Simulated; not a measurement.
# SiC: one crystal, several gaps

Moissanite 3C (SiC) (space group F4̄3m, No. 216), with a = 4.329 Å. Every run used the same cell, in the unnamed code. It was relaxed with LDA.

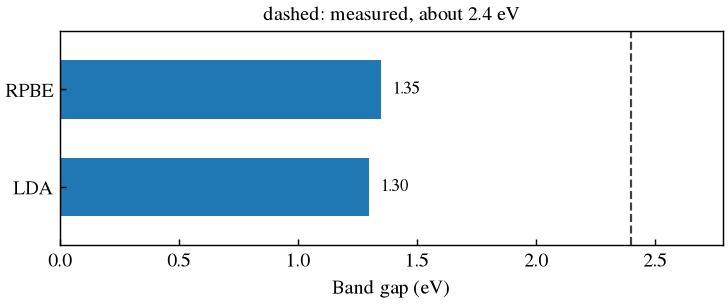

LDA gives the smallest gap, 1.30 eV, and RPBE the largest, 1.35 eV. Beside the measured gap of about 2.4 eV, LDA lies 46 % too low and RPBE 44 % too low. Both place the valence top at Γ and the conduction bottom at X.

Unless a measurement is named, the values are calculated.

Wall times in the study that this comes from, which may hold more runs than are used here (LDA, SiC, 2 atoms), all on 2 threads of Arm Neoverse V2, shared host:

| program | run | k-mesh | cutoff | dense mesh | runs | wall time |
| --- | --- | --- | --- | --- | --- | --- |
| unnamed code | SCF | 8×8×8 | 420 eV | – | 2 | 0.4 to 2.3 s each |
| unnamed code | cell relaxation | 10×10×10 | 420 eV | – | 2 | 1.1 to 3.8 s each |
| unnamed code | SCF, dense-mesh levels and bands, from a saved state | 10×10×10 | 420 eV | 24×24×24 | 1 | 3.6 s |
| unnamed code | SCF and states at listed k-points, from a saved state | 10×10×10 | 420 eV | – | 1 | 1.4 s |
| BoltzTraP2 | BoltzTraP2 interpolation and integration | – | – | 24×24×24 | 1 | 6.4 s |
| unnamed code | SCF and states at listed k-points | 8×8×8 | 420 eV | – | 4 | 0.63 to 0.98 s each |
| unnamed code | relaxation of atoms and states at listed k-points | 8×8×8 | 420 eV | – | 2 | 3 s each |
| unnamed code | DFPT phonons | 10×10×10 | 420 eV | – | 1 | 10 s |
